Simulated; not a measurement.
## C8H18GeO3: single-point calculation

The run: single-point calculation of C8H18GeO3 (Ge(vinyl)(OEt)3). Method and program: RKS B97M-V/cc-pVDZ.

The geometry comes from this level: r2SCAN-D4/def2-SVP. Figures and captions count atoms from 1; the log counts them from 0 in places.

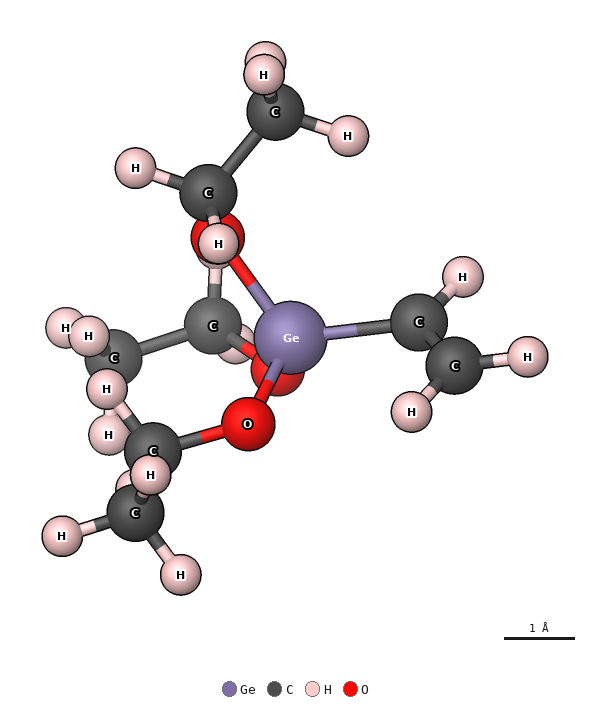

**Figure 1.** The structure as given in the input (ball-and-stick view, seen at a tilt). Sticks mark near contacts.

Summary:

- outcome: converged
- total energy: −71237.8633 eV
- SCF solution under orbital rotations: stable
- largest force (length of the vector): 0.436 eV/Å
- dipole moment: 1.31 D
- hardware: 4 threads of Arm Neoverse V2, 23 GiB of memory available, shared host
- wall time: 35 s (CPU time 2.3 min)
- peak memory: 0.84 GiB

Input:
```yaml
crystal:
  periodic: [false, false, false]
  atoms:
    - {symbol: Ge, position_ang: [0.302337, 0.058632, 0.868254]}
    - {symbol: C, position_ang: [-0.463497, -0.006885, 2.626375]}
    - {symbol: C, position_ang: [-1.201627, -1.051710, 3.025429]}
    - {symbol: H, position_ang: [-0.288906, 0.839515, 3.302419]}
    - {symbol: H, position_ang: [-1.376749, -1.908330, 2.365079]}
    - {symbol: H, position_ang: [-1.648104, -1.091872, 4.026605]}
    - {symbol: O, position_ang: [2.029318, 0.417739, 0.907383]}
    - {symbol: C, position_ang: [2.639737, 1.391639, 0.066215]}
    - {symbol: C, position_ang: [2.820001, 0.899128, -1.356719]}
    - {symbol: H, position_ang: [2.053544, 2.329182, 0.065977]}
    - {symbol: H, position_ang: [3.620963, 1.612198, 0.521879]}
    - {symbol: H, position_ang: [3.374535, 1.639197, -1.956703]}
    - {symbol: H, position_ang: [3.380768, -0.049100, -1.371644]}
    - {symbol: H, position_ang: [1.840668, 0.740776, -1.835656]}
    - {symbol: O, position_ang: [-0.348324, 1.296670, -0.237093]}
    - {symbol: C, position_ang: [-1.736922, 1.303040, -0.546522]}
    - {symbol: C, position_ang: [-2.501408, 2.260777, 0.348031]}
    - {symbol: H, position_ang: [-1.831448, 1.611574, -1.603785]}
    - {symbol: H, position_ang: [-2.164344, 0.281749, -0.473917]}
    - {symbol: H, position_ang: [-3.562158, 2.313055, 0.053512]}
    - {symbol: H, position_ang: [-2.454094, 1.937805, 1.400585]}
    - {symbol: H, position_ang: [-2.070557, 3.271926, 0.279423]}
    - {symbol: O, position_ang: [-0.063175, -1.536152, 0.178284]}
    - {symbol: C, position_ang: [0.278497, -1.855107, -1.163093]}
    - {symbol: C, position_ang: [-0.361887, -3.177952, -1.524815]}
    - {symbol: H, position_ang: [-0.067577, -1.059357, -1.853844]}
    - {symbol: H, position_ang: [1.379224, -1.919437, -1.271704]}
    - {symbol: H, position_ang: [-0.107200, -3.467257, -2.556559]}
    - {symbol: H, position_ang: [-0.013632, -3.969462, -0.843341]}
    - {symbol: H, position_ang: [-1.458013, -3.111982, -1.440068]}
basis:
  gaussian: {orbitals: cc-pVDZ}
hamiltonian: {xc: {name: B97M-V}}
output: {forces: true}
```

Run as:
```bash
dft run in.yaml --threads 4 --pin off --events-out ev --progress --plain --max-ram 6963MiB
```

Output:
```
Functional definition: B97M-V
  name "B97M-V"
  cite "Mardirossian & Head-Gordon, J. Chem. Phys. 142, 074111 (2015) doi:10.1063/1.4907719"
  cite "Becke, J. Chem. Phys. 107, 8554 (1997) doi:10.1063/1.475007"
  cite "Vydrov & Van Voorhis, J. Chem. Phys. 133, 244103 (2010) doi:10.1063/1.3521275"
  # Of w^i u^j: cxij and so on, Table III.
  parameter cx00 = 1.000
  parameter cx01 = 1.308
  parameter cx02 = 1.901
  parameter cx10 = 0.416
  parameter cx11 = 3.070
  parameter css00 = 1.000
  parameter css02 = -1.855
  parameter css10 = -5.668
  parameter css32 = -20.497
  parameter css42 = -20.364
  parameter cos00 = 1.000
  parameter cos01 = 1.573
  parameter cos03 = -6.298
  parameter cos10 = 2.535
  parameter cos32 = -6.427
  parameter b = 6.0
  parameter c = 0.01
  gx(w, u) = cx00 + cx01*u + cx02*u^2 + (cx10 + cx11*u)*w
  gss(w, u) = css00 + css02*u^2 + css10*w + (css32*w^3 + css42*w^4)*u^2
  gos(w, u) = cos00 + cos01*u + cos03*u^3 + cos10*w + cos32*w^3*u^2
  exchange = spin_sum(e_x_unif_s*gx(b97_w, b97_u_x))
  correlation = spin_sum(e_c_pw_mod_same_spin*gss(b97_w, b97_u_same))
      + integral(e_c_pw_mod_opposite_spin*gos(b97_w_opposite, b97_u_opposite)) + vv10(b, c)
3264 factors; their error is unknown
mean field evaluation 1: about -71215.0509 eV, gradient 1.0e2 eV
mean field evaluation 2: about -71189.5598 eV, gradient 1.5e2 eV
mean field evaluation 4: about -71237.8180 eV, gradient 7.9e0 eV
mean field evaluation 8: about -71237.9846 eV, gradient 3.2e-1 eV
mean field evaluation 16: about -71237.8632 eV, gradient 7.1e-4 eV
mean field -71237.86320429 eV, -2617.9431859998 hartree, gradient 3.4e-5 eV, S^2 0.000000; 0 other end points of the search recorded, 0 dependent functions left out
the calculation of the forces begins
reference -71237.86329002 eV, -2617.9431891502 hartree; 61, 61 occupied and 210, 210 virtual orbitals, 3264 factors
Total energy: -71237.86329002 eV, -2617.9431891502 hartree
Atom 0 at     0.302337     0.058632     0.868254 Å, force    -0.211764     0.020733     0.175687 eV/Å
Atom 1 at    -0.463497    -0.006885     2.626375 Å, force    -0.103725    -0.079016     0.172582 eV/Å
Atom 2 at    -1.201627    -1.051710     3.025429 Å, force     0.041775     0.055240    -0.013822 eV/Å
Atom 3 at    -0.288906     0.839515     3.302419 Å, force    -0.040171    -0.158188    -0.114148 eV/Å
Atom 4 at    -1.376749    -1.908330     2.365079 Å, force     0.041081     0.175822     0.132504 eV/Å
Atom 5 at    -1.648104    -1.091872     4.026605 Å, force     0.078307    -0.004090    -0.201624 eV/Å
Atom 6 at     2.029318     0.417739     0.907383 Å, force     0.429542     0.032245     0.064653 eV/Å
Atom 7 at     2.639737     1.391639     0.066215 Å, force     0.030239     0.192950    -0.184318 eV/Å
Atom 8 at     2.820001     0.899128    -1.356719 Å, force    -0.019849    -0.010844     0.063523 eV/Å
Atom 9 at     2.053544     2.329182     0.065977 Å, force     0.088911    -0.153249     0.004008 eV/Å
Atom 10 at     3.620963     1.612198     0.521879 Å, force    -0.188819    -0.068117    -0.042754 eV/Å
Atom 11 at     3.374535     1.639197    -1.956703 Å, force    -0.086154    -0.113984     0.094355 eV/Å
Atom 12 at     3.380768    -0.049100    -1.371644 Å, force    -0.093033     0.141436    -0.004619 eV/Å
Atom 13 at     1.840668     0.740776    -1.835656 Å, force     0.136838     0.014859     0.065791 eV/Å
Atom 14 at    -0.348324     1.296670    -0.237093 Å, force    -0.071356     0.313727    -0.236957 eV/Å
Atom 15 at    -1.736922     1.303040    -0.546522 Å, force    -0.212990    -0.054433    -0.026725 eV/Å
Atom 16 at    -2.501408     2.260777     0.348031 Å, force     0.067341    -0.019868    -0.018142 eV/Å
Atom 17 at    -1.831448     1.611574    -1.603785 Å, force     0.055130    -0.059245     0.187507 eV/Å
Atom 18 at    -2.164344     0.281749    -0.473917 Å, force     0.069223     0.157660    -0.008809 eV/Å
Atom 19 at    -3.562158     2.313055     0.053512 Å, force     0.166701    -0.009955     0.044772 eV/Å
Atom 20 at    -2.454094     1.937805     1.400585 Å, force    -0.008221     0.050691    -0.150944 eV/Å
Atom 21 at    -2.070557     3.271926     0.279423 Å, force    -0.072564    -0.160748     0.022002 eV/Å
Atom 22 at    -0.063175    -1.536152     0.178284 Å, force    -0.134987    -0.401470    -0.067470 eV/Å
Atom 23 at     0.278497    -1.855107    -1.163093 Å, force     0.095612     0.028805    -0.230815 eV/Å
Atom 24 at    -0.361887    -3.177952    -1.524815 Å, force    -0.004139     0.049410     0.087479 eV/Å
Atom 25 at    -0.067577    -1.059357    -1.853844 Å, force     0.049931    -0.109269     0.117482 eV/Å
Atom 26 at     1.379224    -1.919437    -1.271704 Å, force    -0.173891     0.020192     0.028512 eV/Å
Atom 27 at    -0.107200    -3.467257    -2.556559 Å, force    -0.038593     0.054190     0.171088 eV/Å
Atom 28 at    -0.013632    -3.969462    -0.843341 Å, force    -0.064749     0.116943    -0.114768 eV/Å
Atom 29 at    -1.458013    -3.111982    -1.440068 Å, force     0.174374    -0.022427    -0.016031 eV/Å
Dipole moment:    -0.259619     0.073189    -0.044290 e Å
```

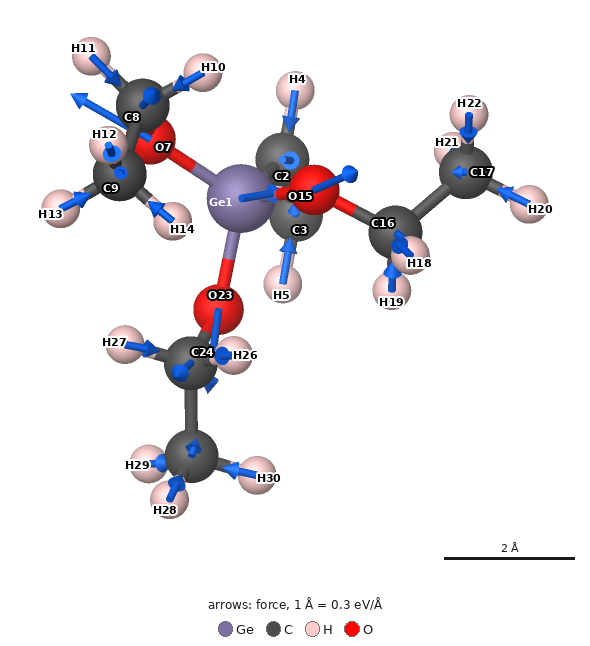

**Figure 2.** Forces on the atoms as blue arrows (ball-and-stick view, seen at a tilt; atoms are numbered from 1 in the order of the input). The largest act on O7 (0.44 eV/Å); O23 (0.43 eV/Å); O15 (0.40 eV/Å); Ge1 (0.28 eV/Å), among others. The geometry is not a stationary point of this energy.

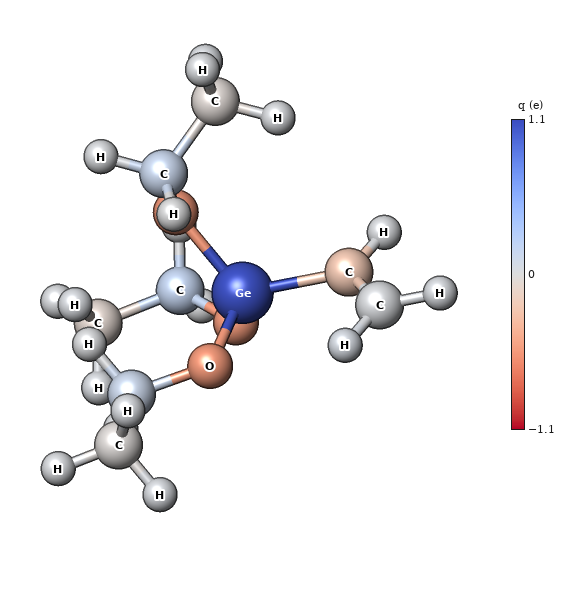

**Figure 3.** Mulliken charges, as the colour of each atom (ball-and-stick view, seen at a tilt; Mulliken charges depend strongly on the basis). By element: Ge +1.06, C −0.23 to +0.18, H +0.01 to +0.05 and O −0.54 to −0.53 e.
